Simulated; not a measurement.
# BeSe: which phonons feel the volume

BeSe, cubic, space group F4̄3m (No. 216), with a = 5.178 Å. Phonons computed with PBE by linear response on a 4 × 4 × 4 mesh of wavevectors (a plane-wave cutoff of 420 eV and 8 × 8 × 8 k-points).

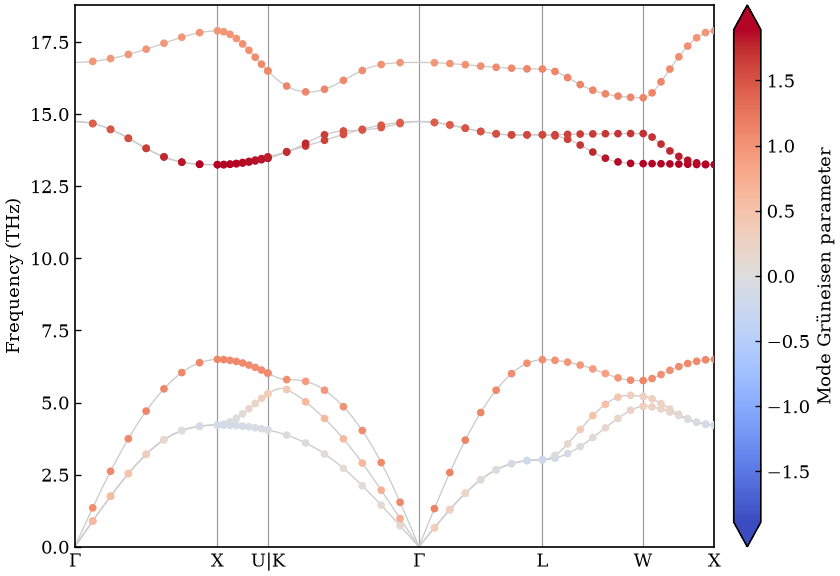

The Grüneisen parameter of a mode, −d ln ω / d ln V, tells how its frequency responds to a change of volume; here it comes from phonons at 98.5 and 101.5 % of the volume. Apart from Γ itself it runs on this path from −0.23 (at L, 3.02 THz) to 1.89 (at X, 13.24 THz). 12 % of the points are negative: these modes stiffen as the crystal expands, and where they dominate, at low temperature, they can make it contract on heating.

The run (DFPT phonons, PBE, BeSe, 2 atoms, k-mesh 8×8×8, cutoff 420 eV, q-mesh 4×4×4) took 2.4 min on 2 threads of Arm Neoverse V2, shared host.
